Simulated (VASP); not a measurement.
Run report: AgI, charges calculation (part 1 of 2)

System: AgI (2 atoms in the cell).
Method: Kohn-Sham DFT of a periodic cell, r2SCAN, spin-orbit coupling, VASP PAW PBE potentials, recommended, no spin polarisation (VASP 6.6.1).

The structure derives from a Materials Project entry.

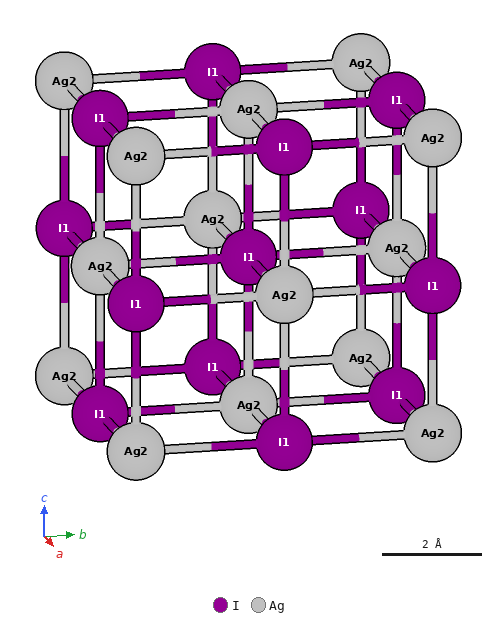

The structure (ball-and-stick view of the cell 4 times as large as that of the calculation, set on its symmetry axes, seen slightly off an axis; atoms are numbered from 1 in the order of the input). Near neighbours in the crystal (not all of them lie inside the picture): I has 6 Ag at 3.08 Å; Ag has 6 I at 3.08 Å.

INCAR:
```
PREC = Accurate
ENCUT = 520
EDIFF = 1E-6
ISMEAR = -1
SIGMA = 0.1
LREAL = False
LASPH = True
NELM = 60
ALGO = Normal
ISIF = 2
LWAVE = False
LCHARG = True
MAGMOM = 0 0 0 0 0 0
LORBIT = 10
LSORBIT = True
GGA_COMPAT = False
LMAXMIX = 4
METAGGA = R2SCAN
LMIXTAU = True
LVHAR = True
```

KPOINTS:
```
regular mesh
0
Gamma
  6 6 6
```

POSCAR:
```
AgI
1.0
    0.0000000000      3.0845000000      3.0845000000
    3.0845000000      0.0000000000      3.0845000000
    3.0845000000      3.0845000000      0.0000000000
I Ag
1 1
Cartesian
    3.0845000000      3.0845000000      3.0845000000
    0.0000000000      0.0000000000      0.0000000000
```

Run on 1 thread of AMD EPYC (Zen 5), 450 GiB of memory available, shared host.

Run as:
```bash
cat potpaw_PBE.64/I/POTCAR potpaw_PBE.64/Ag/POTCAR > POTCAR
mpirun -np 1 vasp_ncl > vasp.out
```

OSZICAR:
```
N       E                     dE             d eps       ncg     rms          rms(c)
DAV:   1     0.592852436483E+02    0.59285E+02   -0.81669E+03   832   0.124E+03
DAV:   2    -0.459306452732E+02   -0.10522E+03   -0.10055E+03   928   0.250E+02
DAV:   3    -0.510014492044E+02   -0.50708E+01   -0.50204E+01   992   0.543E+01
DAV:   4    -0.510785973415E+02   -0.77148E-01   -0.77065E-01  1016   0.681E+00
DAV:   5    -0.510803938577E+02   -0.17965E-02   -0.17965E-02   932   0.100E+00    0.609E+00
DAV:   6    -0.462580943620E+02    0.48223E+01   -0.42312E+00   838   0.266E+01    0.640E+00
DAV:   7    -0.465961372572E+02   -0.33804E+00   -0.40279E-01   856   0.725E+00    0.411E+00
DAV:   8    -0.465228253803E+02    0.73312E-01   -0.12090E-01   846   0.417E+00    0.215E+00
DAV:   9    -0.465836691212E+02   -0.60844E-01   -0.44175E-02   856   0.228E+00    0.451E-01
DAV:  10    -0.465823764191E+02    0.12927E-02   -0.15826E-03   902   0.634E-01    0.314E-01
DAV:  11    -0.465815545586E+02    0.82186E-03   -0.55510E-03   838   0.978E-01    0.100E-01
DAV:  12    -0.465826003016E+02   -0.10457E-02   -0.61801E-04   852   0.199E-01    0.991E-02
DAV:  13    -0.465827858875E+02   -0.18559E-03   -0.30782E-04   848   0.254E-01    0.240E-02
DAV:  14    -0.465828503354E+02   -0.64448E-04   -0.10362E-04   882   0.911E-02    0.356E-02
DAV:  15    -0.465828439459E+02    0.63895E-05   -0.68611E-06   848   0.294E-02    0.257E-02
DAV:  16    -0.465828534302E+02   -0.94844E-05   -0.72049E-06   832   0.268E-02    0.874E-03
DAV:  17    -0.465828570241E+02   -0.35939E-05   -0.56578E-06   866   0.259E-02    0.955E-03
DAV:  18    -0.465828567721E+02    0.25205E-06   -0.58412E-07   534   0.931E-03
   1 F= -.46582857E+02 E0= -.46582665E+02  d E =-.383654E-03  mag=     0.0000    -0.0000     0.0000
```

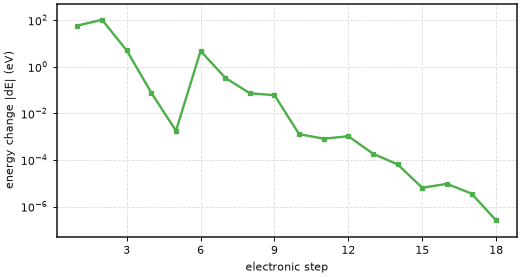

Convergence of the self-consistent field: energy change |dE| against the electronic step. It takes 18 electronic steps. The density is held fixed in the first few steps, and dE rises again when its update begins.

Parts of OUTCAR:
```
PREC = Accurate
   ENCUT = 520
   EDIFF = 1E-6
   ISMEAR = -1
   LREAL = False
   LASPH = True
   NELM = 60
   ISIF = 2
   LORBIT = 10
   LSORBIT = True
   METAGGA = R2SCAN

 ion  position               nearest neighbor table
   1  0.500  0.500  0.500-   2 3.08   2 3.08   2 3.08   2 3.08   2 3.08   2 3.08
   2  0.000  0.000  0.000-   1 3.08   1 3.08   1 3.08   1 3.08   1 3.08   1 3.08

  LATTYP: Found a face centered cubic cell.
 ALAT       =     6.1690000000

  Lattice vectors:

 A1 = (   0.0000000000,   3.0845000000,   3.0845000000)
 A2 = (   3.0845000000,   0.0000000000,   3.0845000000)
 A3 = (   3.0845000000,   3.0845000000,   0.0000000000)

Analysis of symmetry for initial positions (statically):
=====================================================================
 Subroutine PRICEL returns:
 Original cell was already a primitive cell.

 Routine SETGRP: Setting up the symmetry group for a
 face centered cubic supercell.

 Subroutine GETGRP returns: Found 48 space group operations
 (whereof 48 operations were pure point group operations)
 out of a pool of 48 trial point group operations.

The static configuration has the point symmetry O_h .

Analysis of symmetry for dynamics (positions and initial velocities):
=====================================================================
 Subroutine PRICEL returns:
 Original cell was already a primitive cell.

 Routine SETGRP: Setting up the symmetry group for a
 face centered cubic supercell.

 Subroutine GETGRP returns: Found 48 space group operations
 (whereof 48 operations were pure point group operations)
 out of a pool of 48 trial point group operations.

The dynamic configuration has the point symmetry O_h .

Analysis of structural, dynamic, and magnetic symmetry:
=====================================================================
 Subroutine PRICEL returns:
 Original cell was already a primitive cell.

 Routine SETGRP: Setting up the symmetry group for a
 face centered cubic supercell.

 Subroutine GETGRP returns: Found 48 space group operations
 (whereof 48 operations were pure point group operations)
 out of a pool of 48 trial point group operations.

The overall configuration has the point symmetry O_h .

 Subroutine INISYM returns: Found 48 space group operations
 (whereof 48 operations are pure point group operations),
 and found     1 'primitive' translations

----------------------------------------------------------------------------------------

                                     Primitive cell

  volume of cell :      58.6927

  direct lattice vectors                    reciprocal lattice vectors
     0.000000000  3.084500000  3.084500000    -0.162100827  0.162100827  0.162100827
     3.084500000  0.000000000  3.084500000     0.162100827 -0.162100827  0.162100827
     3.084500000  3.084500000  0.000000000     0.162100827  0.162100827 -0.162100827

  length of vectors
     4.362141733  4.362141733  4.362141733     0.280766868  0.280766868  0.280766868

  position of ions in fractional coordinates (direct lattice)
     0.500000000  0.500000000  0.500000000
     0.000000000  0.000000000  0.000000000

  ion indices of the primitive-cell ions
   primitive index   ion index
                 1           1
                 2           2

----------------------------------------------------------------------------------------

 KPOINTS: regular mesh

Automatic generation of k-mesh.
 Grid dimensions read from file:
 generate k-points for:    6    6    6

 Generating k-lattice:

  Cartesian coordinates                     Fractional coordinates (reciprocal lattice)
    -0.027016804  0.027016804  0.027016804     0.166666667  0.000000000  0.000000000
     0.027016804 -0.027016804  0.027016804     0.000000000  0.166666667  0.000000000
     0.027016804  0.027016804 -0.027016804     0.000000000  0.000000000  0.166666667

  Length of vectors
     0.046794478  0.046794478  0.046794478

  Shift w.r.t. Gamma in fractional coordinates (k-lattice)
     0.000000000  0.000000000  0.000000000

 Subroutine IBZKPT returns following result:
 ===========================================

 Found     16 irreducible k-points:

 Following reciprocal coordinates:
            Coordinates               Weight
  0.000000  0.000000  0.000000      1.000000
  0.166667  0.000000  0.000000      8.000000
  0.333333  0.000000  0.000000      8.000000
  0.500000  0.000000  0.000000      4.000000
  0.166667  0.166667  0.000000      6.000000
  0.333333  0.166667  0.000000     24.000000
  0.500000  0.166667  0.000000     24.000000
 -0.333333  0.166667  0.000000     24.000000
 -0.166667  0.166667  0.000000     12.000000
  0.333333  0.333333  0.000000      6.000000
  0.500000  0.333333  0.000000     24.000000
 -0.333333  0.333333  0.000000     12.000000
  0.500000  0.500000  0.000000      3.000000
  0.500000  0.333333  0.166667     24.000000
 -0.333333  0.333333  0.166667     24.000000
 -0.333333  0.500000  0.166667     12.000000
   k-points           NKPTS =     16   k-points in BZ     NKDIM =     16   number of bands    NBANDS=     26
   number of dos      NEDOS =    301   number of ions     NIONS =      2
   total plane-waves  NPLWV =  32768
   dimension x,y,z NGX =    32 NGY =   32 NGZ =   32
   dimension x,y,z NGXF=    64 NGYF=   64 NGZF=   64
   ions per type =               1   1
   NGX,Y,Z   is equivalent  to a cutoff of  12.20, 12.20, 12.20 a.u.
   NGXF,Y,Z  is equivalent  to a cutoff of  24.39, 24.39, 24.39 a.u.
 SYSTEM =  unknown system
   PREC   = accura    normal or accurate (medium, high low for compatibility)
   ISTART =      0    job   : 0-new  1-cont  2-samecut
   ICHARG =      2    charge: 1-file 2-atom 10-const
   ISPIN  =      1    spin polarized calculation?
   LNONCOLLINEAR =      T non collinear calculations
   LSORBIT =      T    spin-orbit coupling
   LASPH  =      T    aspherical Exc in radial PAW
   ENCUT  =  520.0 eV  38.22 Ry    6.18 a.u.   8.11  8.11  8.11*2*pi/ulx,y,z
   NELM   =     60;   NELMIN=  2; NELMDL= -5     # of ELM steps
   EDIFF  = 0.1E-05   stopping-criterion for ELM
   LREAL  =      F    real-space projection
   EDIFFG = 0.1E-04   stopping-criterion for IOM
   NSW    =      0    number of steps for IOM
   IBRION =     -1    ionic relax: 0-MD 1-quasi-New 2-CG
   NFREE  =      0    steps in history (QN), initial steepest desc. (CG)
   ISIF   =      2    stress and relaxation
   ISYM   =      2    0-nonsym 1-usesym 2-fastsym
   POTIM  = 0.5000    time-step for ionic-motion
   TEBEG  =    0.0;   TEEND  =   0.0 temperature during run
   PSTRESS=    0.0 pullay stress
   NELECT =      18.0000    total number of electrons
   NUPDOWN=      -1.0000    fix difference up-down
   EMIN   =  10.00;   EMAX   =-10.00  energy-range for DOS
   EFERMI =   0.00;   METHOD = LEGACY
   ISMEAR =    -1;   SIGMA  =   0.10  broadening in eV -4-tet -1-fermi 0-gaus
   EFERMI_NEDOS =   21; number of points for ismear=-14 and -15
   IALGO  =     38    algorithm
   IMIX   =      4    mixing-type and parameters
     AMIX     =   0.40;   BMIX     =  1.00
     AMIX_MAG =   1.60;   BMIX_MAG =  1.00
  volume/ion in A,a.u.               =      29.35       198.04
  Fermi-wavevector in a.u.,A,eV,Ry     =   1.104005  2.086266 16.583137  1.218826
  Thomas-Fermi vector in A             =   2.240471
   LORBIT       =     10    0 simple, 1 ext, 2 COOP (PROOUT), +10 PAW based schemes
   METAGGA = R2SCAN    functional components
   LHFCALC =     F    Hartree Fock is set to
   AEXX    =    0.0000 exact exchange contribution
   IVDW    =     0    specifies the selected vdW correction
   LEPSILON=     F    determine dielectric tensor
   LRPA    =     F    only Hartree local field effects (RPA)
  energy-cutoff  :      520.00
  volume of cell :       58.69
 maximum number of plane-waves:      3192
   NGX = 17   NGY = 17   NGZ = 17

 number of electron      18.0000000 magnetization       0.0000000      0.0000000      0.0000000

 number of electron      18.0000006 magnetization       0.0000000     -0.0000000      0.0000000

 number of electron      18.0000006 magnetization       0.0000000     -0.0000000     -0.0000000

 Free energy of the ion-electron system (eV)
  ---------------------------------------------------
  ext. energy  EPLUGINS =         0.00000000
  ---------------------------------------------------
  free energy    TOTEN  =       -46.58285677 eV

  energy without entropy =      -46.58247312  energy(sigma->0) =      -46.58266494

 E-fermi :   5.0183     XC(G=0):  -9.8979     alpha+bet : -9.9505

 val. band max:        4.4941213111   @ k =   0.5000   0.0000   0.0000
 cond. band min:       5.4714895427   @ k =   0.5000   0.5000   0.0000
 fundamental gap:      0.9773682316
 Fermi energy:         5.0183266059
```

The VASP run behind this (2 atoms in its input) took 4.3 min of wall time on one MPI rank of AMD EPYC 9R45 (Zen 5). The machine was shared with other jobs.
